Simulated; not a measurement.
## Molecular dynamics, with input and output: CH₄FOSi

System: CH₄FOSi, multiplicity 2, SMILES C[Si](O)F.
Method: UKS revPBE-d3bjatm/def2-SVP.

The geometry comes from this level: PBE0-D4/def2-TZVP. Figures and captions count atoms from 1; the log counts them from 0 in places.

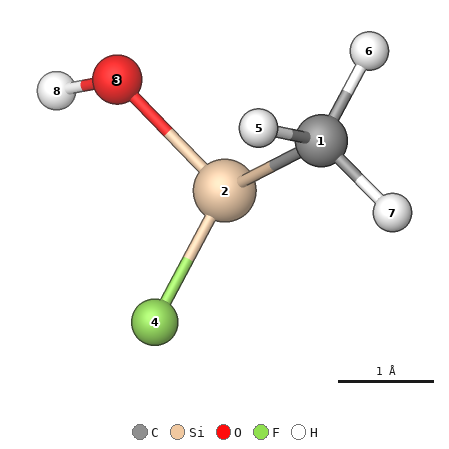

Fig. 1: The input geometry (ball-and-stick view, seen at a tilt; atoms are numbered from 1 in the order of the input).

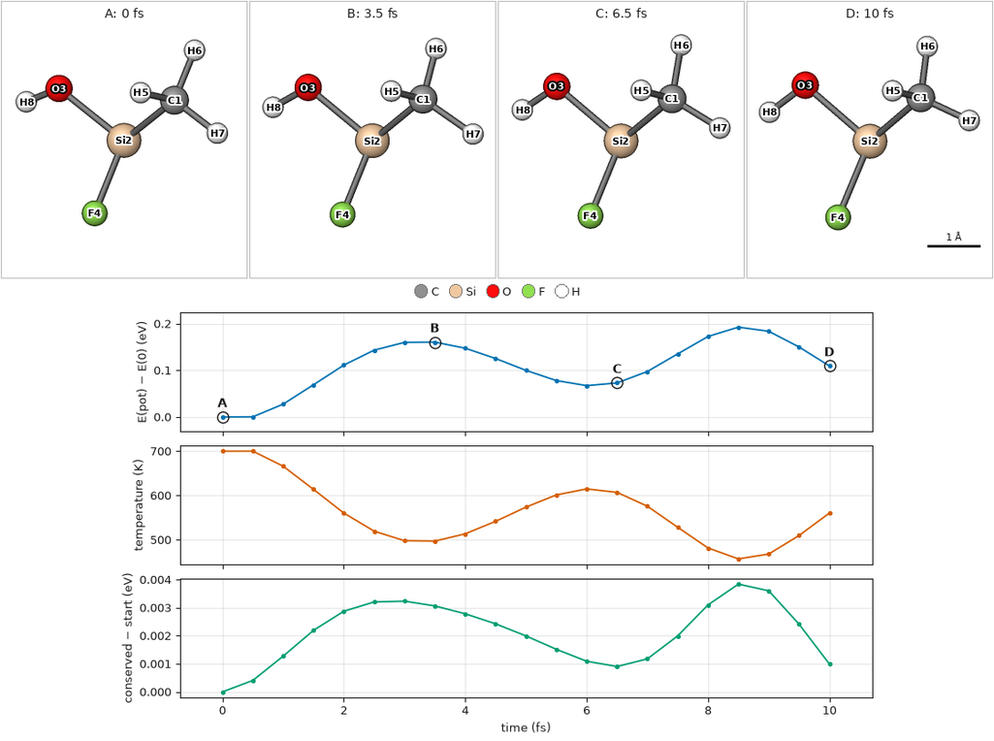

Fig. 2: Frames of the molecular dynamics (ball-and-stick, seen at a tilt) above the curves, on which the letters mark them. The trajectory kept here has 21 frames over 10 fs. The temperature starts at 700 K, ranges from 457 to 700 K and averages 543 K over the second half. The potential energy ends 0.109 eV above its first value. The conserved quantity stays within 0.0038 eV. After an unweighted best fit of the last frame on the first, the root-mean-square displacement is 0.15 Å.

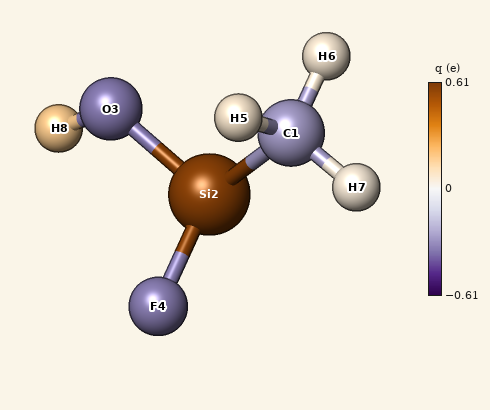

Fig. 3: Mulliken charges, as the colour of each atom (ball-and-stick view, seen at a tilt; atoms are numbered from 1 in the order of the input). By element: C −0.27, Si +0.58, O −0.34, F −0.33 and H +0.05 to +0.18 e.

The input that produced these results follows, with the program's output.

Input:
```yaml
crystal:
  periodic: [false, false, false]
  atoms:
    - {symbol: C, position_ang: [-0.718080, 0.882669, -0.033695]}
    - {symbol: Si, position_ang: [-0.072865, -0.861223, 0.005739]}
    - {symbol: O, position_ang: [1.383775, -0.805129, 0.762813]}
    - {symbol: F, position_ang: [0.137212, -1.363562, -1.508532]}
    - {symbol: H, position_ang: [0.010059, 1.518574, -0.546390]}
    - {symbol: H, position_ang: [-0.861716, 1.258881, 0.980412]}
    - {symbol: H, position_ang: [-1.668477, 0.931950, -0.567055]}
    - {symbol: H, position_ang: [1.882291, -1.619161, 0.850910]}
basis:
  gaussian: {orbitals: def2-SVP}
magnetization: {spin_polarized: true, initial_magnetization: 1}
hamiltonian: {xc: {name: revPBE}, dispersion: d3bjatm}
md: {timestep: 0.5 fs, n_steps: 20, ensemble: nve, temperature: 700, initial_velocities: maxwell_boltzmann, seed: 860}
```

Launch command:
```bash
dft run in.yaml --threads 4 --pin off --events-out ev --progress --plain --max-ram 10444MiB
```

Output:
```
Functional definition: revPBE
  name "revPBE"
  cite "Zhang & Yang, Phys. Rev. Lett. 80, 890 (1998) doi:10.1103/PhysRevLett.80.890"
  cite "Perdew, Burke & Ernzerhof, Phys. Rev. Lett. 77, 3865 (1996) doi:10.1103/PhysRevLett.77.3865"
  parameter kappa = 1.245
  parameter beta = 0.06672455060314922
  exchange = pbe_x(kappa = kappa, mu = beta*pi^2/3)
  correlation = pbe_c(beta = beta)
877 factors; their error is unknown
mean field evaluation 1: about -13723.1413 eV, gradient 5.4e1 eV
mean field evaluation 2: about -13690.3871 eV, gradient 1.0e2 eV
mean field evaluation 4: about -13734.5526 eV, gradient 6.6e0 eV
mean field evaluation 8: about -13734.7175 eV, gradient 1.5e-1 eV
mean field evaluation 16: about -13734.6640 eV, gradient 4.8e-5 eV
mean field -13734.66401898 eV, -504.7395930078 hartree, gradient 4.8e-5 eV, S^2 0.751356; 0 other end points of the search recorded, 0 dependent functions left out
the calculation of the forces begins
reference -13734.66405974 eV, -504.7395945057 hartree; 21, 20 occupied and 59, 60 virtual orbitals, 877 factors
md step     0: t =     0.00 fs  T =   700.0 K  F+E_penalty+E_count = -13735.01022764 eV  E_kin = 0.542892 eV  conserved = -13734.46733564 eV  (28 SCF iters)
these checks for a lower state are left out or cut short: starts, cluster_reference, orbital_swaps, neighbouring_geometries, increment
877 factors; their error is unknown
mean field -13734.66384075 eV, -504.7395864580 hartree, gradient 1.5e-5 eV, S^2 0.751364; 0 other end points of the search recorded, 0 dependent functions left out
[... from here on the field's lines of each further geometry are left out, up to the last ...]
md step     1: t =     0.50 fs  T =   700.1 K  F+E_penalty+E_count = -13735.00988086 eV  E_kin = 0.542952 eV  conserved = -13734.46692934 eV  (31 SCF iters)
md step     2: t =     1.00 fs  T =   666.2 K  F+E_penalty+E_count = -13734.98271406 eV  E_kin = 0.516651 eV  conserved = -13734.46606326 eV  (31 SCF iters)
md step     3: t =     1.50 fs  T =   613.8 K  F+E_penalty+E_count = -13734.94114565 eV  E_kin = 0.476003 eV  conserved = -13734.46514301 eV  (31 SCF iters)
md step     4: t =     2.00 fs  T =   560.3 K  F+E_penalty+E_count = -13734.89900205 eV  E_kin = 0.434540 eV  conserved = -13734.46446157 eV  (30 SCF iters)
md step     5: t =     2.50 fs  T =   519.3 K  F+E_penalty+E_count = -13734.86688800 eV  E_kin = 0.402758 eV  conserved = -13734.46412967 eV  (31 SCF iters)
md step     6: t =     3.00 fs  T =   497.9 K  F+E_penalty+E_count = -13734.85023845 eV  E_kin = 0.386135 eV  conserved = -13734.46410296 eV  (31 SCF iters)
md step     7: t =     3.50 fs  T =   497.0 K  F+E_penalty+E_count = -13734.84973313 eV  E_kin = 0.385460 eV  conserved = -13734.46427343 eV  (31 SCF iters)
md step     8: t =     4.00 fs  T =   513.5 K  F+E_penalty+E_count = -13734.86279630 eV  E_kin = 0.398243 eV  conserved = -13734.46455347 eV  (31 SCF iters)
md step     9: t =     4.50 fs  T =   541.6 K  F+E_penalty+E_count = -13734.88492293 eV  E_kin = 0.420012 eV  conserved = -13734.46491075 eV  (30 SCF iters)
md step    10: t =     5.00 fs  T =   573.7 K  F+E_penalty+E_count = -13734.91030840 eV  E_kin = 0.444967 eV  conserved = -13734.46534131 eV  (31 SCF iters)
md step    11: t =     5.50 fs  T =   601.2 K  F+E_penalty+E_count = -13734.93210971 eV  E_kin = 0.466291 eV  conserved = -13734.46581856 eV  (30 SCF iters)
md step    12: t =     6.00 fs  T =   614.8 K  F+E_penalty+E_count = -13734.94307557 eV  E_kin = 0.476831 eV  conserved = -13734.46624427 eV  (31 SCF iters)
md step    13: t =     6.50 fs  T =   607.0 K  F+E_penalty+E_count = -13734.93722392 eV  E_kin = 0.470792 eV  conserved = -13734.46643182 eV  (32 SCF iters)
md step    14: t =     7.00 fs  T =   575.8 K  F+E_penalty+E_count = -13734.91271867 eV  E_kin = 0.446558 eV  conserved = -13734.46616038 eV  (32 SCF iters)
md step    15: t =     7.50 fs  T =   528.2 K  F+E_penalty+E_count = -13734.87499101 eV  E_kin = 0.409651 eV  conserved = -13734.46534006 eV  (32 SCF iters)
md step    16: t =     8.00 fs  T =   481.4 K  F+E_penalty+E_count = -13734.83759241 eV  E_kin = 0.373357 eV  conserved = -13734.46423545 eV  (34 SCF iters)
md step    17: t =     8.50 fs  T =   456.7 K  F+E_penalty+E_count = -13734.81772915 eV  E_kin = 0.354233 eV  conserved = -13734.46349565 eV  (29 SCF iters)
md step    18: t =     9.00 fs  T =   467.8 K  F+E_penalty+E_count = -13734.82652412 eV  E_kin = 0.362790 eV  conserved = -13734.46373398 eV  (33 SCF iters)
md step    19: t =     9.50 fs  T =   509.7 K  F+E_penalty+E_count = -13734.86026620 eV  E_kin = 0.395340 eV  conserved = -13734.46492615 eV  (32 SCF iters)
the calculation of the forces begins
reference -13734.55854538 eV, -504.7357169246 hartree; 21, 20 occupied and 59, 60 virtual orbitals, 877 factors
877 factors; their error is unknown
mean field evaluation 192: about -13734.5585 eV, gradient 1.1e-3 eV
mean field -13734.55850520 eV, -504.7357154481 hartree, gradient 9.8e-6 eV, S^2 0.751555; 1 other end points of the search recorded, 0 dependent functions left out
the calculation of the forces begins
reference -13734.55854538 eV, -504.7357169246 hartree; 21, 20 occupied and 59, 60 virtual orbitals, 877 factors
md step    20: t =    10.00 fs  T =   560.4 K  F+E_penalty+E_count = -13734.90095282 eV  E_kin = 0.434606 eV  conserved = -13734.46634636 eV  (31 SCF iters)
Total energy: -13734.90099300 eV, -504.7483016425 hartree
Atom 0 at    -0.719753     0.952686    -0.018601 Å, force     2.089415    -1.108804     1.310489 eV/Å
Atom 1 at    -0.087137    -0.874381     0.002372 Å, force    -0.443337     0.802426    -0.879920 eV/Å
Atom 2 at     1.386606    -0.774876     0.825149 Å, force     0.089879    -0.437303    -0.382777 eV/Å
Atom 3 at     0.152359    -1.422880    -1.568766 Å, force     0.084492     0.094814     0.571998 eV/Å
Atom 4 at    -0.095962     1.672735    -0.570649 Å, force     0.192854    -0.051906    -0.230831 eV/Å
Atom 5 at    -0.610415     1.149219     1.071788 Å, force    -0.169176     0.390768    -0.065481 eV/Å
Atom 6 at    -1.731871     1.011626    -0.283047 Å, force    -2.142073     0.222973    -0.619434 eV/Å
Atom 7 at     1.887571    -1.573218     0.559624 Å, force     0.297947     0.087034     0.295956 eV/Å
Dipole moment:     0.008005    -0.007918     0.138862 e Å
```

Trajectory as extended XYZ (Å, eV, eV/Å), 12 of the 21 frames kept, from step=0 to step=20:
```
8
Properties=species:S:1:pos:R:3:forces:R:3 step=0 time_fs=0.0 energy=-13735.01023 temperature=700.0
C    -0.7181    0.8827   -0.0337    0.0307  -0.0689   0.0304
Si   -0.0729   -0.8612    0.0057   -1.1936  -0.0985   0.9224
O     1.3838   -0.8051    0.7628    0.8237   0.6935   0.5737
F     0.1372   -1.3636   -1.5085    0.1897  -0.5165  -1.5760
H     0.0101    1.5186   -0.5464    0.3687   0.3386  -0.2619
H    -0.8617    1.2589    0.9804   -0.0801   0.2183   0.5201
H    -1.6685    0.9319   -0.5671   -0.4913   0.0366  -0.2782
H     1.8823   -1.6192    0.8509    0.3522  -0.6033   0.0695
8
Properties=species:S:1:pos:R:3:forces:R:3 step=2 time_fs=1.0 energy=-13734.98271 temperature=666.2
C    -0.7149    0.8910   -0.0302   -1.3152  -0.5320  -1.2303
Si   -0.0725   -0.8631    0.0053   -1.2793   0.0362   0.6499
O     1.3807   -0.8008    0.7679    1.2581   0.0060   0.6361
F     0.1383   -1.3687   -1.5127    0.1883  -0.4878  -1.4092
H    -0.0029    1.5360   -0.5426    0.4617   0.4125  -0.4094
H    -0.8191    1.2319    0.9814   -0.2778   0.4995   1.1554
H    -1.7243    0.9353   -0.5712    0.9730   0.0203   0.5784
H     1.8870   -1.6311    0.8168   -0.0089   0.0452   0.0291
8
Properties=species:S:1:pos:R:3:forces:R:3 step=4 time_fs=2.0 energy=-13734.89900 temperature=560.3
C    -0.7127    0.8988   -0.0276   -2.0058  -0.6832  -1.7762
Si   -0.0725   -0.8649    0.0052   -1.3209   0.1567   0.3715
O     1.3783   -0.7966    0.7733    1.6329  -0.6477   0.6167
F     0.1396   -1.3741   -1.5175    0.1832  -0.4487  -1.2121
H    -0.0115    1.5572   -0.5426    0.3835   0.3350  -0.4139
H    -0.7791    1.2095    0.9931   -0.3821   0.5912   1.2939
H    -1.7712    0.9388   -0.5700    1.8578   0.0368   1.0705
H     1.8916   -1.6427    0.7831   -0.3485   0.6598   0.0495
8
Properties=species:S:1:pos:R:3:forces:R:3 step=5 time_fs=2.5 energy=-13734.86689 temperature=519.3
C    -0.7122    0.9026   -0.0268   -2.1272  -0.6350  -1.7507
Si   -0.0727   -0.8658    0.0051   -1.3226   0.2152   0.2377
O     1.3775   -0.7945    0.7762    1.7425  -0.8803   0.5763
F     0.1402   -1.3769   -1.5202    0.1797  -0.4257  -1.1049
H    -0.0143    1.5692   -0.5442    0.2884   0.2403  -0.3624
H    -0.7604    1.2004    1.0036   -0.4064   0.5628   1.1233
H    -1.7884    0.9407   -0.5658    2.1028   0.0517   1.2004
H     1.8929   -1.6464    0.7663   -0.4572   0.8709   0.0803
8
Properties=species:S:1:pos:R:3:forces:R:3 step=7 time_fs=3.5 energy=-13734.84973 temperature=497.0
C    -0.7124    0.9097   -0.0263   -2.0098  -0.3864  -1.2491
Si   -0.0734   -0.8676    0.0051   -1.2877   0.3351  -0.0073
O     1.3766   -0.7909    0.7822    1.7606  -1.0885   0.4567
F     0.1416   -1.3826   -1.5259    0.1715  -0.3734  -0.8785
H    -0.0183    1.5944   -0.5496    0.0383  -0.0220  -0.1866
H    -0.7260    1.1861    1.0320   -0.4348   0.4184   0.4272
H    -1.8074    0.9449   -0.5486    2.2697   0.0874   1.2796
H     1.8920   -1.6474    0.7335   -0.5077   1.0293   0.1580
8
Properties=species:S:1:pos:R:3:forces:R:3 step=9 time_fs=4.5 energy=-13734.88492 temperature=541.6
C    -0.7143    0.9165   -0.0268   -1.4837  -0.1042  -0.4392
Si   -0.0745   -0.8692    0.0051   -1.2078   0.4609  -0.2150
O     1.3768   -0.7879    0.7885    1.5079  -0.9413   0.3255
F     0.1430   -1.3885   -1.5321    0.1624  -0.3136  -0.6424
H    -0.0218    1.6194   -0.5568   -0.2117  -0.3079   0.0209
H    -0.6958    1.1759    1.0644   -0.4654   0.2556  -0.4159
H    -1.8049    0.9499   -0.5193    2.0268   0.1276   1.1484
H     1.8864   -1.6387    0.7023   -0.3286   0.8229   0.2178
8
Properties=species:S:1:pos:R:3:forces:R:3 step=11 time_fs=5.5 energy=-13734.93211 temperature=601.2
C    -0.7173    0.9232   -0.0276   -0.5376   0.0665   0.4451
Si   -0.0761   -0.8707    0.0050   -1.0951   0.5862  -0.3860
O     1.3779   -0.7855    0.7949    1.0333  -0.4943   0.2273
F     0.1446   -1.3946   -1.5386    0.1526  -0.2475  -0.4035
H    -0.0274    1.6415   -0.5639   -0.3878  -0.5387   0.1911
H    -0.6700    1.1681    1.0929   -0.4969   0.1436  -1.0920
H    -1.7833    0.9561   -0.4792    1.2916   0.1729   0.7985
H     1.8777   -1.6223    0.6730    0.0400   0.3114   0.2196
8
Properties=species:S:1:pos:R:3:forces:R:3 step=13 time_fs=6.5 energy=-13734.93722 temperature=607.0
C    -0.7207    0.9300   -0.0281    0.8920   0.0633   1.3255
Si   -0.0780   -0.8720    0.0048   -0.9640   0.6970  -0.5283
O     1.3797   -0.7834    0.8015    0.4657   0.0733   0.1792
F     0.1462   -1.4008   -1.5453    0.1419  -0.1764  -0.1674
H    -0.0365    1.6585   -0.5692   -0.4529  -0.6630   0.2798
H    -0.6489    1.1617    1.1111   -0.5093   0.0975  -1.4665
H    -1.7497    0.9640   -0.4315   -0.0518   0.2259   0.2234
H     1.8695   -1.6030    0.6458    0.4782  -0.3176   0.1541
8
Properties=species:S:1:pos:R:3:forces:R:3 step=15 time_fs=7.5 energy=-13734.87499 temperature=528.2
C    -0.7234    0.9368   -0.0275    2.6001  -0.1259   2.0731
Si   -0.0803   -0.8730    0.0044   -0.8250   0.7777  -0.6503
O     1.3817   -0.7812    0.8082    0.0164   0.4451   0.1370
F     0.1479   -1.4070   -1.5521    0.1296  -0.1015   0.0610
H    -0.0500    1.6693   -0.5718   -0.3955  -0.6529   0.2642
H    -0.6327    1.1563    1.1156   -0.4821   0.1120  -1.5076
H    -1.7169    0.9741   -0.3818   -1.8257   0.2844  -0.4522
H     1.8658   -1.5867    0.6201    0.7823  -0.7389   0.0748
8
Properties=species:S:1:pos:R:3:forces:R:3 step=16 time_fs=8.0 energy=-13734.83759 temperature=481.4
C    -0.7241    0.9402   -0.0266    3.2960  -0.2832   2.2914
Si   -0.0816   -0.8734    0.0041   -0.7535   0.8032  -0.7053
O     1.3827   -0.7800    0.8116   -0.1022   0.4645   0.0897
F     0.1487   -1.4102   -1.5555    0.1224  -0.0630   0.1709
H    -0.0582    1.6723   -0.5722   -0.3215  -0.5935   0.2141
H    -0.6264    1.1540    1.1123   -0.4484   0.1404  -1.3983
H    -1.7060    0.9801   -0.3581   -2.6163   0.3085  -0.7232
H     1.8666   -1.5809    0.6076    0.8236  -0.7769   0.0608
8
Properties=species:S:1:pos:R:3:forces:R:3 step=18 time_fs=9.0 energy=-13734.82652 temperature=467.8
C    -0.7233    0.9467   -0.0235    3.5777  -0.6809   2.1704
Si   -0.0843   -0.8740    0.0034   -0.6040   0.8218  -0.8027
O     1.3847   -0.7775    0.8184   -0.1028   0.1459  -0.0968
F     0.1505   -1.4165   -1.5622    0.1053   0.0154   0.3797
H    -0.0766    1.6743   -0.5715   -0.0943  -0.3707   0.0316
H    -0.6168    1.1504    1.0963   -0.3354   0.2392  -0.9063
H    -1.7041    0.9944   -0.3164   -3.2083   0.3128  -0.9024
H     1.8740   -1.5749    0.5830    0.6618  -0.4835   0.1266
8
Properties=species:S:1:pos:R:3:forces:R:3 step=20 time_fs=10.0 energy=-13734.90095 temperature=560.4
C    -0.7198    0.9527   -0.0186    2.0894  -1.1088   1.3105
Si   -0.0871   -0.8744    0.0024   -0.4433   0.8024  -0.8799
O     1.3866   -0.7749    0.8251    0.0899  -0.4373  -0.3828
F     0.1524   -1.4229   -1.5688    0.0845   0.0948   0.5720
H    -0.0960    1.6727   -0.5706    0.1929  -0.0519  -0.2308
H    -0.6104    1.1492    1.0718   -0.1692   0.3908  -0.0655
H    -1.7319    1.0116   -0.2830   -2.1421   0.2230  -0.6194
H     1.8876   -1.5732    0.5596    0.2979   0.0870   0.2960
```

Summary:

```csv
quantity,value
outcome,finished
mean temperature over the second half,543 K
trajectory,"20 steps, 10 fs"
ensemble,nve
temperature in the input,700 K
time step,0.5 fs
potential energy (last step),−13734.9010 eV
mean-field energy (last step),−13734.5585 eV
dispersion energy (last step),−0.3424 eV
⟨S²⟩ (last step),0.752
SCF solution under orbital rotations (last step),stable
largest force (length of the vector) (last step),2.704 eV/Å
dipole moment (last step),0.67 D
hardware,"4 threads of Arm Neoverse V2, 23 GiB of memory available, shared host"
wall time,16 s (CPU time 59 s)
peak memory,0.16 GiB
```

Notes:

So short a trajectory is not equilibrated.
